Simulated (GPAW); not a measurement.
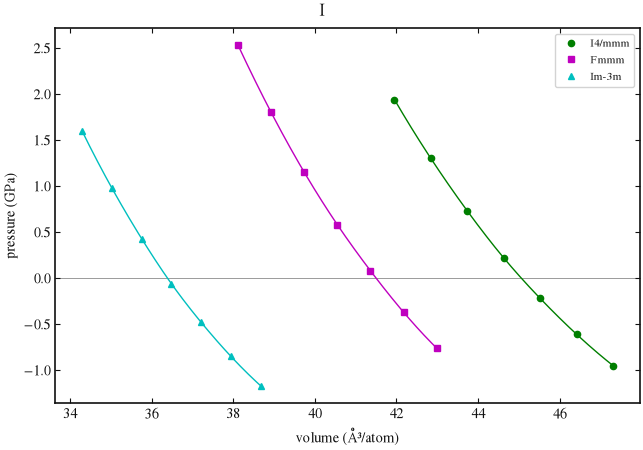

The plot gives the computed pressure against volume, with one curve for each structure, for I.

Calculation (GPAW 26.7.0): PAW DFT in plane waves, on a grid or in atomic orbitals, no spin polarisation; energies at scaled volumes of the given cell, shape and fractions fixed, counted from the fit's minimum, third-order Birch-Murnaghan fit. Level: PBE.

occupations Fermi–Dirac; smearing width 0.05 eV; potentials GPAW PAW data sets (gpaw data 1.2.1); wave cutoff 600 eV.

Settings that differ: I4/mmm: k mesh 11×11×11; Fmmm: k mesh 9×9×9; Im-3m: k mesh 9×9×9.

Order the curves by fitted equilibrium volume, smallest first.

Im-3m 36.401, Fmmm 41.506, I4/mmm 45.076 Å³/atom.

Order the curves by fitted bulk modulus, smallest first.

I4/mmm 22.4, Im-3m 22.8, Fmmm 23.7 GPa.

Limits of the calculation: shape and atomic fractions are frozen while scaling, which makes layered, chain and framework solids too stiff.

Cost: 3 timed runs behind this (PBE equation of state) took 55 s to 4.4 min of wall time each, on one thread of Arm Neoverse V1 or Arm Neoverse V2. The hosts were shared with other jobs, which can slow a run.
